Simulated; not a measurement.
**WHS$_{2}$: single-point calculation (part 1 of 2)**

The run: single-point calculation of WHS$_{2}$ (slab, 4 atoms in the cell). Method and program: DFT, PBE, dispersion d3bj, plane waves, PAW, PAW set soft_1, spin-polarised.

The structure derives from an entry of the Crystallography Open Database. Figures and captions count atoms from 1; the log counts them from 0 in places.

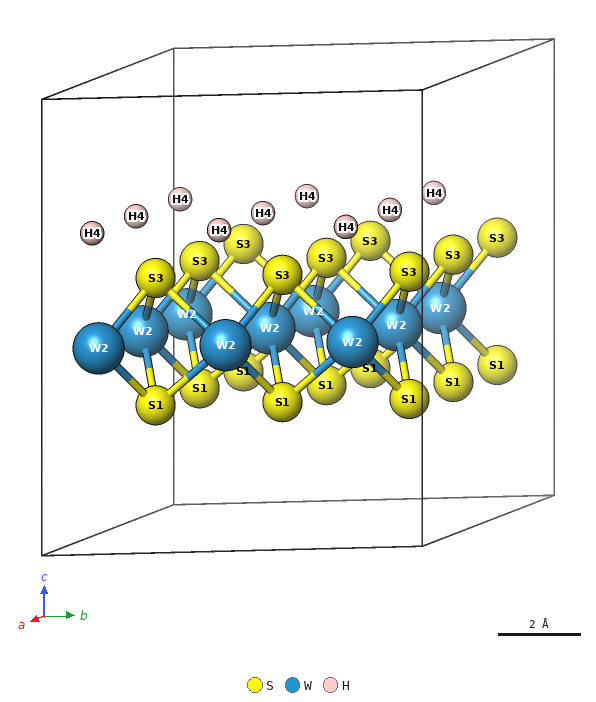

**Figure 1.** The structure as given in the input (ball-and-stick view of the 3 × 3 repeat of the cell, with the vacuum cut short, seen slightly off an axis; atoms are numbered from 1 in the order of the input).

**The input**
```yaml
crystal:
  lattice:
    - [3.1595456883, 0.0, 0.0]
    - [-1.5797728441, 2.7362468304, 0.0]
    - [0.0, 0.0, 18.6521286041]
  atoms:
    - { symbol: S, position: [0.3333333333, 0.6666666666, 0.2144527354] }
    - { symbol: W, position: [0.6666666667, 0.3333333334, 0.2989505567] }
    - { symbol: S, position: [0.3333333333, 0.6666666666, 0.3834483858] }
    - { symbol: H, position: [0.3333333333, 1.1666666666, 0.4449393784], spin: 1.0 }
kpoints:
  mp_grid: { grid: [9, 9, 1], shift: [0.5, 0.5, 0.0] }
hamiltonian:
  xc: pbe
  pseudopotentials: { kind: paw, paw: { folder: soft_1 } }
  dispersion: d3bj
scf:
  occupations: { method: tetrahedron }
output:
  forces: true
  eigenvalues: true
magnetization:
  spin_polarized: true
efield:
  axis: 3
  dipole_correction: true
  ramp_width: 0.04
```

Launch command:
```bash
dft run input.yaml --threads 1 --pin off --max-ram 3072MiB --backend cpu --events-out ev --progress --plain --runs-dir out
```

**What the program printed**
```
Warning: output.forces, output.stress, relax.cell or npt_langevin: where a Kohn–Sham band that disperses or a degenerate level is filled in part under the method tetrahedron, the forces or the stress that this run publishes need not agree with its energy (scf.occupations.method in the input reference, under Limitations); prefer a smearing scheme for the forces or the stress
Warning: crystal.symmetry: narrowed to the stabiliser of the k-point mesh — unitary ops 2 → 1; excluded 1 operation that carries a point of the 9×9×1 mesh (shift [0.5, 0.5, 0]) off the mesh (the run samples exactly the mesh kpoints.mp_grid names, as under crystal.symmetry.detect: false, and its converged state has the mesh's symmetry, not the crystal's; ε∞, the Born charges and the force constants of a linear response (`dielectric:` by the response, `phonons.method: dfpt`) are averaged over those of the crystal's operations that the state keeps within a tolerance, where `mesh_tensors`, `unaveraged_element` or `gamma_mean_max_change_ev_ang2` stands beside them; a row that `dielectric.field_direction` solves alone is averaged likewise, with nothing beside; a Γ-centred mesh of equal divisions is mapped onto itself by every operation and keeps the whole group, as does a half-shifted one under kpoints.further_shifts: images)
Engine: dft, x86_64-unknown-linux-gnu
Pseudopotentials: kind: paw
Pseudopotential: S, paw, valence charge 6, recommended cutoff 420 eV (normal), [file]
Pseudopotential: W, paw, valence charge 14, recommended cutoff 420 eV (normal), [file]
Pseudopotential: H, paw, valence charge 1, recommended cutoff 420 eV (normal), [file]
Functional definition: PBE
  parameter kappa = 0.804
  parameter beta = 0.06672455060314922
  exchange = pbe_x(kappa = kappa, mu = beta*pi^2/3)
  correlation = pbe_c(beta = beta)
Crystal: 4 atoms, lattice volume = 161.253 Å³
Basis set: ecut = 420 eV, 3135 PW (Γ), exchange–correlation on 48×48×250 points (8 copies of the dense FFT grid, shifted against one another)
Bands: 18, of which v1, the nominal top of the filled ones, is band 14 counted from 1 (13 counted from 0)
Symmetry: 1 space group operations
k-points: 41 of 81 (time reversal used)
Non-local potential: S, projectors of the file, l = 0: 2, l = 1: 2, l = 2: 1
Non-local potential: W, projectors of the file, l = 0: 3, l = 1: 2, l = 2: 2, l = 3: 1
Non-local potential: H, projectors of the file, l = 0: 2, l = 1: 1
PAW form: soft (Blöchl's): semilocal exchange-correlation on the pseudo side does not see the compensation charge
PAW one-centre angular grid: S, 110 points (default); XC on 64 Gauss nodes
PAW one-centre angular grid: W, 590 points (default); XC on 64 Gauss nodes
PAW one-centre angular grid: H, 110 points (default); XC on 64 Gauss nodes
Initial density: superposition of atomic densities (neutral atoms: chi_scale 0, normalization atom)
Starting moments: Σ|m| = 1 μB on 1 of 4 sites
Initial wavefunctions: pseudopotential atomic-orbital guess
Functional: x = pbe(κ = 0.804, μ = 0.2195149727645171), c = pbe(β = 0.06672455060314922)
```

Cost: the run behind this (4 atoms in its input) took 61 s of wall time on one thread of Intel Xeon Platinum 8259CL (Skylake/Cascade Lake), with a peak memory of 0.54 GiB. The host was shared, so the time is rough. The program was a development build.
